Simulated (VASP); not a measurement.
# How U changes ZnCu2SnS4, part 2 of 4

Aim: follow the moments and the gap of ZnCu2SnS4 as U grows. The start is a cell from a database of measured crystal structures.

VASP 6.6.1, plane waves and PAW; the level of theory is named at each step.

So far, gap on the k-mesh (eV): step 2 (series over U, start order fm, U 0) 0.620.

### Step 3. Series over U, start order AFM, U 0

This step: r2SCAN, spin-polarised from an antiferromagnetic start; plane waves and PAW (Sn, Zn, Cu, S) (VASP 6.6.1).

Input file INCAR:

```
SYSTEM = ZnCu2SnS4
PREC = Normal
ENCUT = 360
EDIFF = 1E-06
NELM = 150
ISMEAR = 0
SIGMA = 0.05
LREAL = .FALSE.
ALGO = Normal
METAGGA = R2SCAN
LASPH = .TRUE.
NBANDS = 40
ISPIN = 2
MAGMOM = 0 0 0.6 -0.6 0 0 0 0
LMAXMIX = 4
LORBIT = 11
LWAVE = .FALSE.
LCHARG = .FALSE.
AMIX = 0.2
BMIX = 1E-04
AMIX_MAG = 0.8
BMIX_MAG = 1E-04
NEDOS = 1200
```

Input file POSCAR:

```
ZnCu2SnS4
1.0
   -2.7171000000      2.7171000000      5.4248000000
    2.7171000000     -2.7171000000      5.4248000000
    2.7171000000      2.7171000000     -5.4248000000
Sn Zn Cu S
1 1 2 4
Direct
    0.5000000000      0.5000000000      0.0000000000
    0.2500000000      0.7500000000      0.5000000000
    0.7500000000      0.2500000000      0.5000000000
    0.0000000000      0.0000000000      0.0000000000
    0.6279900000      0.6283900000      0.5128000000
    0.8848100000      0.3720100000      0.0004000000
    0.1155900000      0.1151900000      0.4872000000
    0.3716100000      0.8844100000      0.9996000000
```

Input file KPOINTS:

```
Automatic mesh
0
Gamma
5 5 5
0 0 0
```

Potentials, in the order of the species: Sn, Zn, Cu and S (PBE family, release 64).

The run is started by

```sh
$ mpirun -np 1 vasp_std
```

The program printed:

```text
[banner, memory and clock lines left out]
running    1 mpi-ranks, on    1 nodes
 distrk:  each k-point on    1 cores,    1 groups
 distr:  one band on    1 cores,    1 groups

 POSCAR found type information on POSCAR SnZnCuS
 POSCAR found :  4 types and       8 ions
 [... a notice as in an earlier step ...]

 LDA part: xc-table for (None), standard interpolation
 POSCAR, INCAR and KPOINTS ok, starting setup
 FFT: planning ... GRIDC
 FFT: planning ... GRID_SOFT
 FFT: planning ... GRID
 WAVECAR not read
 entering main loop
       N       E                     dE             d eps       ncg     rms          rms(c)
DAV:   1     0.410805171678E+03    0.41081E+03   -0.21615E+04  3360   0.135E+03
DAV:   2    -0.415346071380E+02   -0.45234E+03   -0.42877E+03  3512   0.349E+02
DAV:   3    -0.100997584260E+03   -0.59463E+02   -0.58017E+02  4560   0.144E+02
DAV:   4    -0.104374384893E+03   -0.33768E+01   -0.33597E+01  4808   0.358E+01
DAV:   5    -0.104495394086E+03   -0.12101E+00   -0.12092E+00  4792   0.589E+00    0.173E+01
DAV:   6    -0.923700418823E+02    0.12125E+02   -0.20214E+01  4400   0.713E+01    0.136E+01
DAV:   7    -0.919307858900E+02    0.43926E+00   -0.28298E+00  5184   0.282E+01    0.116E+01
DAV:   8    -0.919337552329E+02   -0.29693E-02   -0.15066E+00  5376   0.184E+01    0.743E+00
DAV:   9    -0.919347040609E+02   -0.94883E-03   -0.67124E-01  5448   0.147E+01    0.184E+00
DAV:  10    -0.919252618845E+02    0.94422E-02   -0.88215E-02  5064   0.374E+00    0.114E+00
DAV:  11    -0.919107884329E+02    0.14473E-01   -0.61528E-02  5384   0.517E+00    0.302E-01
DAV:  12    -0.919115777014E+02   -0.78927E-03   -0.16968E-02  4320   0.627E-01    0.138E-01
DAV:  13    -0.919116989158E+02   -0.12121E-03   -0.76417E-04  5360   0.282E-01    0.713E-02
DAV:  14    -0.919117740868E+02   -0.75171E-04   -0.59313E-05  4992   0.789E-02    0.391E-02
DAV:  15    -0.919118184161E+02   -0.44329E-04   -0.25989E-05  4664   0.566E-02    0.195E-02
DAV:  16    -0.919118275742E+02   -0.91581E-05   -0.18122E-05  5368   0.682E-02    0.108E-02
DAV:  17    -0.919118256920E+02    0.18822E-05   -0.44096E-06  3312   0.400E-02    0.462E-03
DAV:  18    -0.919118249758E+02    0.71622E-06   -0.97005E-07  2640   0.157E-02
   1 F= -.91911825E+02 E0= -.91911825E+02  d E =-.180699E-10  mag=    -0.0000
```

The job ended after 2.8 min (1 MPI rank of Intel Xeon 6975P-C (Granite Rapids), shared host; peak memory 0.29 GiB).

From OUTCAR (step 3):

```text
The static configuration has the point symmetry S_4 .

 Found     21 irreducible k-points:

   NELECT =      62.0000    total number of electrons

 E-fermi :   4.4828

 spin component 1
 k-point     1 :       0.0000    0.0000    0.0000
  band No.  band energies     occupation
    ...
     27       2.7846      1.00000
     28       2.9469      1.00000
     29       4.1967      1.00000
     30       4.1969      1.00000
     31       4.2807      1.00000
     32       4.9014      0.00000
     33       6.5326      0.00000
     34       7.4918      0.00000
     35       8.3546      0.00000
     36       8.3547      0.00000
    ...

 k-point     2 :       0.2000    0.0000    0.0000
  band No.  band energies     occupation
    ...
     27       2.9288      1.00000
     28       3.0233      1.00000
     29       3.6084      1.00000
     30       3.9149      1.00000
     31       4.1397      1.00000
     32       5.6722      0.00000
     33       7.1193      0.00000
     34       7.7013      0.00000
     35       8.0757      0.00000
     36       8.2077      0.00000
    ...

 k-point     3 :       0.4000   -0.0000    0.0000
  band No.  band energies     occupation
    ...
     27       3.0335      1.00000
     28       3.1418      1.00000
     29       3.3113      1.00000
     30       3.4355      1.00000
     31       3.8844      1.00000
     32       6.2251      0.00000
     33       7.7000      0.00000
     34       7.8191      0.00000
     35       8.4563      0.00000
     36       8.8333      0.00000
    ...

 k-point     4 :       0.2000    0.2000    0.0000
  band No.  band energies     occupation
    ...
     27       2.9502      1.00000
     28       3.0606      1.00000
     29       3.3479      1.00000
     30       3.9661      1.00000
     31       4.0073      1.00000
     32       5.7331      0.00000
     33       7.3580      0.00000
     34       7.4739      0.00000
     35       7.6603      0.00000
     36       8.4759      0.00000
    ...

  Total       -0.3347319     -0.3347319     -0.4365413      0.0000108      0.0000000      0.0000000
  in kB       -3.3477480     -3.3477480     -4.3659722      0.0001085      0.0000000      0.0000000
  external PRESSURE =      -3.6871561 kB  Pullay stress =       0.0000000 kB

 POSITION                                       TOTAL-FORCE (eV/Angst)
 -----------------------------------------------------------------------------------
      0.00000      0.00000      5.42480         0.000000     -0.000000     -0.000000
      2.71710      0.00000      2.71240         0.000000     -0.000000     -0.000000
      0.00000      2.71710      2.71240         0.000000     -0.000000     -0.000000
      0.00000      0.00000      0.00000         0.000000     -0.000000     -0.000000
      1.39442      1.39224      4.03377         0.096272      0.422296     -0.140127
     -1.39224      1.39442      6.81583        -0.422296      0.096272      0.140127
      1.32268      1.32486     -1.39103        -0.096272     -0.422296     -0.140127
      4.10934      1.32268      1.39103         0.422296     -0.096272      0.140127
 -----------------------------------------------------------------------------------
    total drift:                                0.003459      0.003456      0.001306

  FREE ENERGIE OF THE ION-ELECTRON SYSTEM (eV)
  ---------------------------------------------------
  free  energy   TOTEN  =       -91.9118249758 eV

  energy  without entropy=      -91.9118249758  energy(sigma->0) =      -91.91182498

 total charge
# of ion       s       p       d       tot
------------------------------------------
    1        1.271   1.670   0.363   3.304
    2        0.511   0.481   9.814  10.806
    3        0.350   0.355   9.295  10.000
    4        0.350   0.356   9.294  10.000
    5        1.315   2.413   0.000   3.728
    6        1.315   2.413   0.000   3.728
    7        1.315   2.413   0.000   3.728
    8        1.315   2.413   0.000   3.728
--------------------------------------------------
tot          7.741  12.516  28.765  49.022

 magnetization (x)
# of ion       s       p       d       tot
------------------------------------------
    1        0.000  -0.000  -0.000  -0.000
    2       -0.000  -0.000   0.000  -0.000
    3        0.000  -0.000  -0.000  -0.000
    4        0.000  -0.000   0.000   0.000
    5        0.000   0.000   0.000   0.000
    6        0.000   0.000   0.000   0.000
    7        0.000   0.000   0.000   0.000
    8        0.000   0.000   0.000   0.000
--------------------------------------------------
tot          0.000   0.000   0.000   0.000

[... 8 parts as in an earlier step ...]

[... 4 further parts left out ...]
```

Numbers from this step:

```yaml
electronic_steps: 18
gap_on_the_k_mesh: 0.6207 eV
least_direct_gap_on_the_k_mesh: 0.6207 eV
```

Force by atom:

```csv
atom,x (eV/Å),y (eV/Å),z (eV/Å),size
Sn1,0.000,0.000,0.000,0.000
Zn2,0.000,0.000,0.000,0.000
Cu3,0.000,0.000,0.000,0.000
Cu4,0.000,0.000,0.000,0.000
S5,0.096,0.422,-0.140,0.455
S6,-0.422,0.096,0.140,0.455
S7,-0.096,-0.422,-0.140,0.455
S8,0.422,-0.096,0.140,0.455
```

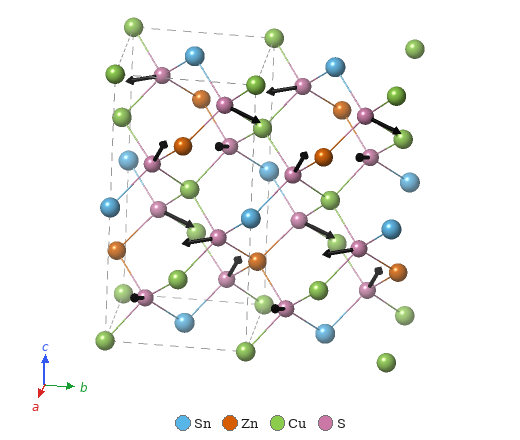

Force as arrows, the longest 0.455 eV/Å. Bonds to atoms that aren't drawn are left out. 1×2×1 conventional cells are drawn. Some periodic images of atoms are drawn too.

Energy at zero smearing: -91.91182 eV.

### Step 4. Series over U, start order fm, U 3

This step: r2SCAN, DFT+U (Cu d 3 eV), spin-polarised from a ferromagnetic start; plane waves and PAW (Sn, Zn, Cu, S) (VASP 6.6.1).

INCAR, as its differences from that of step 3:

```diff
@@ -13,3 +13,9 @@
 ISPIN = 2
-MAGMOM = 0 0 0.6 -0.6 0 0 0 0
+MAGMOM = 0 0 0.6 0.6 0 0 0 0
+LDAU = .TRUE.
+LDAUTYPE = 2
+LDAUL = -1 -1 2 -1
+LDAUU = 0 0 3 0
+LDAUJ = 0 0 0 0
+LDAUPRINT = 1
 LMAXMIX = 4
```

POSCAR is that of step 3.

KPOINTS is that of step 3.

The run is started by

```sh
$ mpirun -np 1 vasp_std
```

The program printed:

```text
[... set-up lines as in an earlier step ...]
 entering main loop
       N       E                     dE             d eps       ncg     rms          rms(c)
DAV:   1     0.412159474590E+03    0.41216E+03   -0.21607E+04  3360   0.135E+03
DAV:   2    -0.376748240175E+02   -0.44983E+03   -0.42602E+03  3536   0.350E+02
DAV:   3    -0.983774754151E+02   -0.60703E+02   -0.59435E+02  4368   0.148E+02
DAV:   4    -0.101835617942E+03   -0.34581E+01   -0.34425E+01  4616   0.366E+01
[...]
DAV:  17    -0.901257307870E+02   -0.19036E-05   -0.17551E-06  2880   0.101E-02    0.110E-02
DAV:  18    -0.901257292542E+02    0.15328E-05   -0.31026E-06  3312   0.410E-02    0.402E-03
DAV:  19    -0.901257293176E+02   -0.63421E-07   -0.79785E-07  2616   0.913E-03
   1 F= -.90125729E+02 E0= -.90125729E+02  d E =-.270898E-11  mag=     0.0000
```

Wall time 2.9 min (1 MPI rank); peak memory 0.3 GiB.

From OUTCAR (step 4):

```text
  Total       -0.2931552     -0.2931552     -0.4343784      0.0000077      0.0000000      0.0000000
  in kB       -2.9319272     -2.9319272     -4.3443399      0.0000772      0.0000000      0.0000000
  external PRESSURE =      -3.4027314 kB  Pullay stress =       0.0000000 kB

 POSITION                                       TOTAL-FORCE (eV/Angst)
 -----------------------------------------------------------------------------------
      0.00000      0.00000      5.42480         0.000000     -0.000000     -0.000000
      2.71710      0.00000      2.71240         0.000000     -0.000000     -0.000000
      0.00000      2.71710      2.71240         0.000000     -0.000000     -0.000000
      0.00000      0.00000      0.00000         0.000000     -0.000000     -0.000000
      1.39442      1.39224      4.03377         0.057744      0.310514     -0.106432
     -1.39224      1.39442      6.81583        -0.310514      0.057744      0.106432
      1.32268      1.32486     -1.39103        -0.057744     -0.310514     -0.106432
      4.10934      1.32268      1.39103         0.310514     -0.057744      0.106432
 -----------------------------------------------------------------------------------
    total drift:                                0.003472      0.003472      0.001347

  FREE ENERGIE OF THE ION-ELECTRON SYSTEM (eV)
  ---------------------------------------------------
  free  energy   TOTEN  =       -90.1257293176 eV

  energy  without entropy=      -90.1257293176  energy(sigma->0) =      -90.12572932

 magnetization (x)
# of ion       s       p       d       tot
------------------------------------------
    1       -0.000  -0.000  -0.000  -0.000
    2       -0.000  -0.000   0.000  -0.000
    3       -0.000  -0.000   0.000   0.000
    4       -0.000  -0.000   0.000   0.000
    5        0.000   0.000   0.000   0.000
    6        0.000   0.000   0.000   0.000
    7        0.000   0.000   0.000   0.000
    8        0.000   0.000   0.000   0.000
--------------------------------------------------
tot          0.000   0.000   0.000   0.000

[... 2 parts as in an earlier step ...]

[... 1 further part left out ...]
[key lines of the parts left out:]
E-fermi :   4.1809
```

Energy at zero smearing: -90.12573 eV.

The run ends at a pressure of -0.34 GPa, with forces up to 0.33 eV/Å.

### Step 5. Series over U, start order AFM, U 3

This step: r2SCAN, DFT+U (Cu d 3 eV), spin-polarised from an antiferromagnetic start; plane waves and PAW (Sn, Zn, Cu, S) (VASP 6.6.1).

INCAR, as its differences from that of step 4:

```diff
@@ -13,3 +13,3 @@
 ISPIN = 2
-MAGMOM = 0 0 0.6 0.6 0 0 0 0
+MAGMOM = 0 0 0.6 -0.6 0 0 0 0
 LDAU = .TRUE.
```

POSCAR is that of step 4.

KPOINTS is that of step 4.

The run is started by

```sh
$ mpirun -np 1 vasp_std
```

The program printed:

```text
[... set-up lines as in an earlier step ...]
 entering main loop
       N       E                     dE             d eps       ncg     rms          rms(c)
DAV:   1     0.412010398256E+03    0.41201E+03   -0.21826E+04  3360   0.136E+03
DAV:   2    -0.373541967539E+02   -0.44936E+03   -0.42609E+03  3520   0.350E+02
DAV:   3    -0.982318135016E+02   -0.60878E+02   -0.59529E+02  4344   0.148E+02
DAV:   4    -0.101845680484E+03   -0.36139E+01   -0.35978E+01  4720   0.371E+01
[...]
DAV:  15    -0.901257288906E+02   -0.11005E-04   -0.15006E-04  5448   0.169E-01    0.454E-02
DAV:  16    -0.901257300157E+02   -0.11252E-05   -0.19371E-05  4968   0.392E-02    0.371E-02
DAV:  17    -0.901257308741E+02   -0.85839E-06   -0.57580E-06  4400   0.252E-02
   1 F= -.90125731E+02 E0= -.90125731E+02  d E =-.284140E-11  mag=    -0.0000
```

It took 2.7 min on 1 MPI rank; peak memory 0.29 GiB.

OUTCAR, selected parts (step 5):

```text
  Total       -0.3321594     -0.3321594     -0.4733959      0.0000077      0.0000000      0.0000000
  in kB       -3.3220189     -3.3220189     -4.7345657      0.0000770      0.0000000      0.0000000
  external PRESSURE =      -3.7928679 kB  Pullay stress =       0.0000000 kB

 POSITION                                       TOTAL-FORCE (eV/Angst)
 -----------------------------------------------------------------------------------
      0.00000      0.00000      5.42480        -0.000000      0.000000      0.000000
      2.71710      0.00000      2.71240        -0.000000      0.000000      0.000000
      0.00000      2.71710      2.71240        -0.000000      0.000000      0.000000
      0.00000      0.00000      0.00000        -0.000000      0.000000     -0.000000
      1.39442      1.39224      4.03377         0.057123      0.309275     -0.106507
     -1.39224      1.39442      6.81583        -0.309275      0.057123      0.106507
      1.32268      1.32486     -1.39103        -0.057123     -0.309275     -0.106507
      4.10934      1.32268      1.39103         0.309275     -0.057123      0.106507
 -----------------------------------------------------------------------------------
    total drift:                                0.003472      0.003472      0.001347

  FREE ENERGIE OF THE ION-ELECTRON SYSTEM (eV)
  ---------------------------------------------------
  free  energy   TOTEN  =       -90.1257308741 eV

  energy  without entropy=      -90.1257308741  energy(sigma->0) =      -90.12573087

 magnetization (x)
# of ion       s       p       d       tot
------------------------------------------
    1        0.000   0.000  -0.000   0.000
    2        0.000   0.000  -0.000   0.000
    3       -0.000  -0.000   0.000  -0.000
    4        0.000   0.000  -0.000   0.000
    5       -0.000   0.000   0.000   0.000
    6       -0.000   0.000   0.000   0.000
    7       -0.000   0.000   0.000   0.000
    8       -0.000   0.000   0.000   0.000
--------------------------------------------------
tot         -0.000   0.000   0.000   0.000

[... 2 parts as in an earlier step ...]

[... 1 further part left out ...]
[key lines of the parts left out:]
E-fermi :   4.1810
```

Energy at zero smearing: -90.12573 eV.

The run ends at a pressure of -0.38 GPa, with forces up to 0.33 eV/Å.

(Continued in part 3 of 4.)

[Lines on the potential files, build, host, timing and source positions are cut from VASP's logs without a mark.]

[Logs are printed without paths, hosts, clocks, repeated set-up lines and the standing remarks that a program may print on its own settings, such as how far it seeks lower states.]

[Hosts, paths, dates, database ids (printed as entryN), source tags and the programs' standing remarks are cut or masked in the printed files.]

[Runs that stopped without an error message from VASP are left out.]

[In band tables of VASP the shares of atoms and orbitals are scaled to a sum of 1 inside the atoms' spheres.]
